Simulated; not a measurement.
## CH₃OSi₂ (charge +1): single-point calculation

CH₃OSi₂, charge +1, computed with RHF-CCSD(T), frozen core/def2-TZVPP.

The geometry comes from this level: PBE0-D4/def2-TZVP.

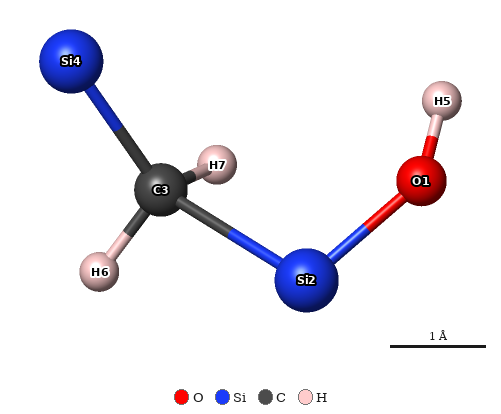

Figure 1. The input geometry (ball-and-stick view, seen at a tilt; atoms are numbered from 1 in the order of the input). Bond lengths as drawn: C–H 1.10 Å, C–Si 1.77 to 2.11 Å, H–O 0.96 Å and O–Si 1.60 Å.

Input:
```yaml
crystal:
  periodic: [false, false, false]
  atoms:
    - {symbol: O, position_ang: [-1.085947, -1.983530, 0.078966]}
    - {symbol: Si, position_ang: [-1.294808, -0.639832, -0.767962]}
    - {symbol: C, position_ang: [0.572872, 0.320144, -0.578286]}
    - {symbol: Si, position_ang: [1.083123, 1.169277, 0.884099]}
    - {symbol: H, position_ang: [-0.410228, -2.445712, 0.578897]}
    - {symbol: H, position_ang: [0.526754, 1.009360, -1.435830]}
    - {symbol: H, position_ang: [1.211343, -0.544043, -0.820286]}
basis:
  gaussian: {orbitals: def2-TZVPP}
total_charge: 1
correlation: {method: ccsd_t}
```

Launched with:
```bash
dft run in.yaml --threads 2 --pin off --events-out ev --progress --plain --max-ram 4352MiB
```

The program's output:
```
Functional definition: HF
  name "HF"
  cite "Fock, Z. Phys. 61, 126 (1930) doi:10.1007/BF01340294"
  parent pbe
  exchange = exact_x
  correlation = 0
1117 factors; integrals over basis functions are off by at most 8.7e-4 eV
mean field evaluation 1: about -18823.5059 eV, gradient 7.0e1 eV
mean field evaluation 2: about -18823.6744 eV, gradient 7.0e1 eV
mean field evaluation 4: about -18833.3122 eV, gradient 4.6e0 eV
mean field evaluation 8: about -18833.4436 eV, gradient 7.3e-1 eV
mean field evaluation 16: about -18833.4460 eV, gradient 2.2e-6 eV
mean field evaluation 32: about -18825.3460 eV, gradient 9.9e0 eV
mean field -18833.44602186 eV, -692.1163755353 hartree, gradient 2.1e-6 eV, S^2 0.000000; 2 other end points of the search recorded, 0 dependent functions left out; unrestricted orbitals would lower it
12 core orbitals not correlated: weight in the atoms' cores, before any rotation towards them, 1.000 or more for the frozen orbitals, at most 0.000 for the correlated occupied ones
reference -18833.44602186 eV, -692.1163755353 hartree; 10, 10 occupied and 166, 166 virtual orbitals, 1117 factors
second order -15.82181362 eV of doubles, -0.00000000 eV of singles
cycle   1  -16.16369479 eV  change   -3.4e-1 eV  update   1.1e-1
cycle   2  -16.64684877 eV  change   -4.8e-1 eV  update   4.1e-2
cycle   3  -16.79342788 eV  change   -1.5e-1 eV  update   2.6e-2
cycle   4  -16.77744934 eV  change    1.6e-2 eV  update   7.0e-3
cycle   5  -16.77364624 eV  change    3.8e-3 eV  update   4.3e-3
cycle   6  -16.77522801 eV  change   -1.6e-3 eV  update   2.0e-3
cycle   7  -16.77488210 eV  change    3.5e-4 eV  update   1.1e-3
cycle   8  -16.77453637 eV  change    3.5e-4 eV  update   4.5e-4
cycle   9  -16.77469778 eV  change   -1.6e-4 eV  update   1.9e-4
cycle  10  -16.77479194 eV  change   -9.4e-5 eV  update   8.2e-5
cycle  11  -16.77471359 eV  change    7.8e-5 eV  update   3.7e-5
cycle  12  -16.77473615 eV  change   -2.3e-5 eV  update   1.9e-5
cycle  13  -16.77473638 eV  change   -2.3e-7 eV  update   8.6e-6
```

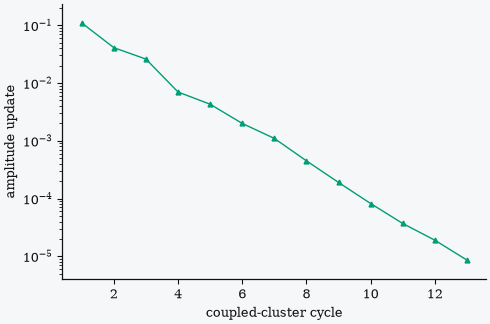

Figure 2. Convergence of the coupled-cluster equations: amplitude update against the coupled-cluster cycle. The residual falls at every step.

```
perturbative correction -0.74940071 eV, -0.0275399683 hartree
Total energy: -18850.97015895 eV, -692.7603756950 hartree
```

Summary:

| quantity | value |
| --- | --- |
| outcome | converged |
| total energy | −18850.9702 eV |
| mean-field energy | −18833.4460 eV |
| CCSD correlation | −16.7747 eV |
| (T) correction | −0.7494 eV |
| T1 diagnostic | 0.019 |
| SCF solution under orbital rotations | stable within restricted orbitals |
| hardware | 2 threads of Arm Neoverse V1, 23 GiB of memory available, shared host |
| wall time | 44 s (CPU time 86 s) |
| peak memory | 1.8 GiB |
